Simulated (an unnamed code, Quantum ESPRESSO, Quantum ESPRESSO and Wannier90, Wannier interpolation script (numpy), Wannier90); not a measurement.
# FePt: anomalous Hall and Nernst conductivities from Wannier functions

Wanted: a Wannier model of FePt with spin–orbit coupling, checked against the run, and its Hall response.

Program: Quantum ESPRESSO and Wannier90. Level of theory: PBE, plane waves, spinors with spin–orbit coupling; Wannier interpolation. Results are calculated unless marked as measured.

**What experiment says.** Anomalous Hall conductivity: 1267 S/cm in size; the part that does not scale with the conductivity (intrinsic and side jump) in epitaxial L1₀ films, from K. M. Seemann et al., arXiv:0811.1258 (2008).

## 1. The starting structure

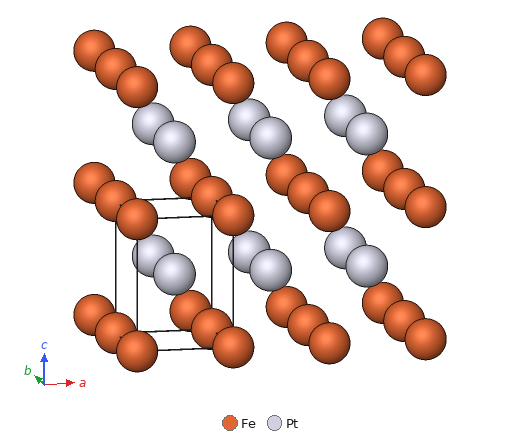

Start, viewed slightly off an axis; iron orange, platinum light grey. 3×2×2 cells are drawn. Some periodic images of atoms are drawn too.

As a file:

```cif
data_structure
_symmetry_space_group_name_H-M 'P4/mmm'
_symmetry_Int_Tables_number 123
_cell_length_a 2.7235
_cell_length_b 2.7235
_cell_length_c 3.7200
_cell_angle_alpha 90.000
_cell_angle_beta 90.000
_cell_angle_gamma 90.000
_cell_volume 27.59
loop_
_atom_site_label
_atom_site_type_symbol
_atom_site_symmetry_multiplicity
_atom_site_Wyckoff_symbol
_atom_site_fract_x
_atom_site_fract_y
_atom_site_fract_z
_atom_site_occupancy
Fe1 Fe 1 a 0.00000 0.00000 0.00000 1
Pt1 Pt 1 d 0.50000 0.50000 0.50000 1
```

The cell is taken from the Crystallography Open Database. 

## 2. The state with spin–orbit coupling

Anomalous and spin Hall currents need spin–orbit coupling here, so the states are spinors from the start. The run fixes the density and the energy scale for the windows of the Wannier step. With the coupling on, the direction of the moments lowers the symmetry and decides which components may be finite.

Starting order: parallel moments, majority spin along (0.00, 0.00, 1.00).

scf.in

```
&control
  calculation = 'scf', prefix = 'w', outdir = './tmp', pseudo_dir = './pseudo'
/
&system
  ibrav = 0, nat = 2, ntyp = 2
  ecutwfc = 77
  occupations = 'smearing', smearing = 'fd', degauss = 0.003675
  nbnd = 55
  noncolin = .true., lspinorb = .true.
  starting_magnetization(1) = 0.262, angle1(1) = 0.0000, angle2(1) = 0.0000
/
&electrons
  conv_thr = 1e-09, mixing_beta = 0.4, mixing_mode = 'plain', electron_maxstep = 100
/
CELL_PARAMETERS angstrom
 2.72350000 0.00000000 0.00000000
 0.00000000 2.72350000 0.00000000
 0.00000000 0.00000000 3.72000000
ATOMIC_SPECIES
 Fe 1.0 Fe.upf
 Pt 1.0 Pt.upf
ATOMIC_POSITIONS crystal
 Fe 0.00000000 0.00000000 0.00000000
 Pt 0.50000000 0.50000000 0.50000000
K_POINTS automatic
 8 8 6 0 0 0
```

On the command line:

```
$ OMP_NUM_THREADS=1 mpirun -n 16 pw.x -nk 8 -in scf.in > scf.out
```

Log:

```text
[excerpt: banner, timings and solver notes left out]
Program PWSCF v.7.5 starts
     bravais-lattice index     =            0
     lattice parameter (alat)  =       5.1467  a.u.
     unit-cell volume          =     186.2063 (a.u.)^3
     number of atoms/cell      =            2
     number of atomic types    =            2
     number of electrons       =        34.00
     number of Kohn-Sham states=           55
     kinetic-energy cutoff     =      77.0000  Ry
     charge density cutoff     =     308.0000  Ry
     scf convergence threshold =      1.0E-09
     mixing beta               =       0.4000
     number of iterations used =            8  plain     mixing
     Exchange-correlation= PBE
                           (   1   4   3   4   0   0   0)
     Noncollinear calculation with spin-orbit
     celldm(1)=   5.146669  celldm(2)=   0.000000  celldm(3)=   0.000000
     celldm(4)=   0.000000  celldm(5)=   0.000000  celldm(6)=   0.000000
     crystal axes: (cart. coord. in units of alat)
               a(1) = (   1.000000   0.000000   0.000000 )
               a(2) = (   0.000000   1.000000   0.000000 )
               a(3) = (   0.000000   0.000000   1.365889 )
     reciprocal axes: (cart. coord. in units 2 pi/alat)
               b(1) = (  1.000000  0.000000  0.000000 )
               b(2) = (  0.000000  1.000000  0.000000 )
               b(3) = (  0.000000  0.000000  0.732124 )
     PseudoPot. # 1 for Fe read from file:
     ./pseudo/Fe.upf
     Pseudo is Norm-conserving + core correction, Zval = 16.0
     Generated using ONCVPSP code by D. R. Hamann
     PseudoPot. # 2 for Pt read from file:
     ./pseudo/Pt.upf
     Pseudo is Norm-conserving + core correction, Zval = 18.0
     Generated using ONCVPSP code by D. R. Hamann
     atomic species   valence    mass     pseudopotential
     Fe               16.00     1.00000     Fe( 1.00)
     Pt               18.00     1.00000     Pt( 1.00)
     16 Sym. Ops., with inversion, found
   Cartesian axes
     site n.     atom                  positions (alat units)
         1        Fe     tau(   1) = (   0.0000000   0.0000000   0.0000000  )
         2        Pt     tau(   2) = (   0.5000000   0.5000000   0.6829447  )
     number of k points=    60  Fermi-Dirac smearing, width (Ry)=  0.0037
                       cart. coord. in units 2pi/alat
        k(    1) = (   0.0000000   0.0000000   0.0000000), wk =   0.0026042
        k(    2) = (   0.0000000   0.0000000   0.1220206), wk =   0.0052083
[... cut ...]
    18.8754  18.9508  19.1777  19.4679  19.8780  20.6588  20.9940  21.3686
    21.6267  21.7198  22.3679  22.5790  23.1033  23.9625  24.0738  24.7065
    28.2918  29.1547  29.7077  30.6600  31.5548  31.7413  32.2957  32.7572
    32.8992  32.9886  33.3239  33.3795  41.9822  42.2885  42.3955
          k =-0.5000-0.5000 0.2440 (  2116 PWs)   bands (ev):
   -77.7951 -77.5404 -68.1345 -64.8849 -43.0602 -42.9621 -34.9035 -34.5948
   -33.7523 -31.2712 -30.7951 -30.4134 -28.3618 -28.0839 -28.0485 -27.9732
    14.2721  14.5149  15.1934  15.5359  15.6085  15.9808  16.1064  17.3906
    17.6186  17.8351  18.4810  19.3200  19.4634  19.6892  19.9609  20.6431
    21.2906  21.6173  21.9308  22.5803  25.1681  26.0562  26.2212  26.9428
    28.4211  28.7052  29.1322  29.7631  30.2233  30.2824  31.0693  31.0711
    31.2433  31.4507  32.8022  33.3021  43.1059  43.3207  43.4200
          k =-0.5000-0.5000-0.3661 (  2128 PWs)   bands (ev):
   -77.7951 -77.5404 -68.1346 -64.8850 -43.0603 -42.9622 -34.9030 -34.5957
   -33.7523 -31.2701 -30.7962 -30.4130 -28.3625 -28.0863 -28.0500 -27.9752
    14.5075  14.6715  15.5187  15.7019  16.0343  16.2084  16.3865  16.9274
    17.0813  18.1918  18.7848  19.0069  19.2048  19.2685  19.4805  19.5537
    21.2834  21.6165  21.6888  22.5802  26.5412  27.3009  28.1839  28.3441
    28.9335  28.9673  29.0448  29.2209  29.2710  29.4108  29.4550  29.6049
    29.6607  30.2983  32.9296  33.3941  43.9002  44.0381  44.1707
     the Fermi energy is    20.6895 ev
!    total energy              =    -512.30973995 Ry
     estimated scf accuracy    <          4.1E-10 Ry
     smearing contrib. (-TS)   =      -0.00076426 Ry
     internal energy E=F+TS    =    -512.30897569 Ry
     The total energy is F=E-TS. E is the sum of the following terms:
     one-electron contribution =    -162.73999727 Ry
     hartree contribution      =     102.71922862 Ry
     xc contribution           =     -83.31219133 Ry
     ewald contribution        =    -368.97601571 Ry
     total magnetization       =    -0.00    -0.00     3.36 Bohr mag/cell
     absolute magnetization    =     3.54 Bohr mag/cell
     convergence has been achieved in  12 iterations
     XML data file, charge density, pseudopotentials, collected wavefunctions
     Called by init_run:
     Called by electrons:
     Called by c_bands:
     Called by *egterg:
     Called by h_psi:
                                        0.00s GPU  (     358 calls)
     General routines
     Parallel routines
=------------------------------------------------------------------------------=
   JOB DONE.
=------------------------------------------------------------------------------=
=------------------------------------------------------------------------------=
   JOB DONE.
=------------------------------------------------------------------------------=
```

Run time: 23 s. Hardware: 16 MPI ranks of Intel Xeon 6975P-C (Granite Rapids), shared host.

Numbers from this step:

```yaml
fermi_energy: 20.69 eV
magnetization: 0, 0, 3.36 μB
absolute_magnetization: 3.54 μB
```

Spin moment in the sphere by atom:

| atom | x (μB) | y (μB) | z (μB) | size |
| --- | --- | --- | --- | --- |
| Fe1 | 0.00 | 0.00 | 3.03 | 3.03 |
| Pt2 | 0.00 | 0.00 | 0.40 | 0.40 |

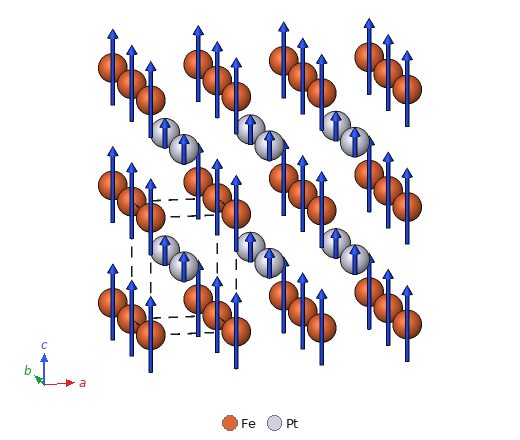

Spin moment in the sphere as arrows, the longest 3.03 μB. Each arrow also spans its atom, so small moments look longer than they are. 3×2×2 cells are drawn. Some periodic images of atoms are drawn too.

The run ends ferromagnetic, in the typed pattern.

## 3. States along a path

A path that lies mostly off the mesh serves as the test of the interpolation.

bands.in

```
&control
  calculation = 'bands', prefix = 'w', outdir = './tmp', pseudo_dir = './pseudo', verbosity = 'low'
/
&system
  ibrav = 0, nat = 2, ntyp = 2
  ecutwfc = 77
  occupations = 'smearing', smearing = 'fd', degauss = 0.003675
  nbnd = 55
  noncolin = .true., lspinorb = .true.
  starting_magnetization(1) = 0.262, angle1(1) = 0.0000, angle2(1) = 0.0000
/
&electrons
  conv_thr = 1e-09, mixing_beta = 0.4, mixing_mode = 'plain', electron_maxstep = 100, diago_full_acc = .true.
/
CELL_PARAMETERS angstrom
 2.72350000 0.00000000 0.00000000
 0.00000000 2.72350000 0.00000000
 0.00000000 0.00000000 3.72000000
ATOMIC_SPECIES
 Fe 1.0 Fe.upf
 Pt 1.0 Pt.upf
ATOMIC_POSITIONS crystal
 Fe 0.00000000 0.00000000 0.00000000
 Pt 0.50000000 0.50000000 0.50000000
K_POINTS crystal_b
6
 0.00000000 0.00000000 0.00000000 10
 0.00000000 0.50000000 0.00000000 10
 0.50000000 0.50000000 0.00000000 10
 0.00000000 0.00000000 0.00000000 10
 0.00000000 0.00000000 0.50000000 10
 0.00000000 0.50000000 0.50000000 10
```

On the command line:

```
$ OMP_NUM_THREADS=1 mpirun -n 16 pw.x -nk 8 -in bands.in > bands.out
```

Log:

```text
[excerpt: banner, timings and solver notes left out]
[banner, memory and clock lines left out]
     bravais-lattice index     =            0
     lattice parameter (alat)  =       5.1467  a.u.
     unit-cell volume          =     186.2063 (a.u.)^3
     number of atoms/cell      =            2
     number of atomic types    =            2
     number of electrons       =        34.00
     number of Kohn-Sham states=           55
     kinetic-energy cutoff     =      77.0000  Ry
     charge density cutoff     =     308.0000  Ry
     Exchange-correlation= PBE
[...]
-77.8095 -77.5548 -68.1434 -64.8948 -43.0185 -42.9221 -34.8684 -34.6043
   -33.7082 -31.2322 -30.8103 -30.3632 -28.2370 -28.1100 -27.8866 -27.8083
    14.0518  14.0728  14.4462  14.6257  16.6913  16.9521  17.1041  17.4541
    17.7525  17.9698  18.5511  19.3461  19.6697  19.6853  19.6963  20.1957
    20.2455  20.4829  20.4889  20.5021  21.6778  22.3853  22.4355  22.4905
    25.3924  26.4631  27.5313  28.4531  36.6031  36.6963  36.8747  37.0372
    39.1333  39.7567  39.9193  40.2444  41.9898  41.9914  43.5479
     XML data file, pseudopotentials, collected wavefunctions
                                        0.00s GPU  (     274 calls)
                                        0.00s GPU  (     274 calls)
```

It took 8.3 s on 16 MPI ranks.

## 4. States on the Wannier mesh

This interface needs every point of a uniform mesh, without symmetry, and many empty states for the outer window.

nscf.in

```
&control
  calculation = 'nscf', prefix = 'w', outdir = './tmp', pseudo_dir = './pseudo', verbosity = 'low'
/
&system
  ibrav = 0, nat = 2, ntyp = 2
  ecutwfc = 77
  occupations = 'smearing', smearing = 'fd', degauss = 0.003675
  nbnd = 90
  noncolin = .true., lspinorb = .true.
  starting_magnetization(1) = 0.262, angle1(1) = 0.0000, angle2(1) = 0.0000
  nosym = .true., noinv = .true.
/
&electrons
  conv_thr = 1e-09, mixing_beta = 0.4, mixing_mode = 'plain', electron_maxstep = 100, diago_full_acc = .true.
/
CELL_PARAMETERS angstrom
 2.72350000 0.00000000 0.00000000
 0.00000000 2.72350000 0.00000000
 0.00000000 0.00000000 3.72000000
ATOMIC_SPECIES
 Fe 1.0 Fe.upf
 Pt 1.0 Pt.upf
ATOMIC_POSITIONS crystal
 Fe 0.00000000 0.00000000 0.00000000
 Pt 0.50000000 0.50000000 0.50000000
K_POINTS crystal
100
 0.0000000000 0.0000000000 0.0000000000 0.01000000
 0.0000000000 0.0000000000 0.2500000000 0.01000000
 0.0000000000 0.0000000000 0.5000000000 0.01000000
 ... (the rest of the uniform mesh)
```

On the command line:

```
$ OMP_NUM_THREADS=1 mpirun -n 16 pw.x -nk 8 -in nscf.in > nscf.out
```

Log:

```text
[excerpt: banner, timings and solver notes left out]
[banner, memory and clock lines left out]
     bravais-lattice index     =            0
     lattice parameter (alat)  =       5.1467  a.u.
     unit-cell volume          =     186.2063 (a.u.)^3
     number of atoms/cell      =            2
     number of atomic types    =            2
     number of electrons       =        34.00
     number of Kohn-Sham states=           90
     kinetic-energy cutoff     =      77.0000  Ry
     charge density cutoff     =     308.0000  Ry
[...]
new r_m :   0.4055 (alat units)  2.0870 (a.u.) for type    2
     The potential is recalculated from file :
     ./tmp/w.save/charge-density
     Starting wfcs are   40 randomized atomic wfcs +   50 random wfcs
     Band Structure Calculation
     End of band structure calculation
     Number of k-points >= 100: set verbosity='high' to print the bands.
     the Fermi energy is    20.7068 ev
     (compare with:    20.6895 eV, computed in scf)
     XML data file, pseudopotentials, collected wavefunctions
                                        0.00s GPU  (     442 calls)
                                        0.00s GPU  (     442 calls)
```

It took 29 s on 16 MPI ranks.

## 5. Overlaps, projections and spin matrices

Overlaps between neighbouring points give spreads and the position operator; the spin matrices serve the spin current.

pw2wan.in

```
&inputpp
  outdir = './tmp', prefix = 'w', seedname = 'w'
  write_mmn = .true., write_amn = .true., write_spn = .true., spn_formatted = .true.
/
```

On the command line:

```
$ OMP_NUM_THREADS=1 mpirun -n 16 pw2wannier90.x -in pw2wan.in > pw2wannier90.out
```

Log:

```text
[excerpt: banner, timings and solver notes left out]
[banner, memory and clock lines left out]
     Reading nscf_save data
     ./tmp/w.save/
     IMPORTANT: XC functional enforced from input :
     Exchange-correlation= PBE
                           (   1   4   3   4   0   0   0)
     Any further DFT definition will be discarded
     Please, verify this is what you really want
     Reading collected, re-writing distributed wavefunctions
      Spin CASE ( non-collinear )
  Wannier mode is: standalone
  -----------------
  *** Reading nnkp
  -----------------
[...]
0.000000    0.000000    0.000000  1  1  1    1.000000
[... cut ...]
  *** Compute  A projections
  Number of local k points =      100
  AMN calculated
  ---------------
  *** Compute  M
  ---------------
  Number of local k points =      100
  MMN calculated
  ------------------
  *** Compute  Spin
  ------------------
  Number of local k points =      100
  SPIN calculated
  *** Orbital terms are not computed
  *** SHC terms are not computed
  ----------------
  *** Write bands
  ----------------
  *** Plot info is not printed
  *** Parity info is not printed
  ------------
  *** Stop pp
  ------------
     Internal routines:
     Internal routines:
```

The job ended after 12 s (16 MPI ranks).

[end of part 1 of 3]

[Logs and program files are shortened in this print: banners, set-up blocks, solver, clock and traceback lines can be left out without a mark of their own.]

[Logs are printed without paths, hosts, clocks, repeated set-up lines and the standing remarks that a program may print on its own settings, such as how far it seeks lower states.]

[Hosts, paths, dates, database ids (printed as entryN), source tags and the programs' standing remarks are cut or masked in the printed files.]

[Where a cell is said to come from a database of computed structures, the database is the Materials Project.]

[Lattice constants of own cells that a recipe calls measured were typed without a cited source.]
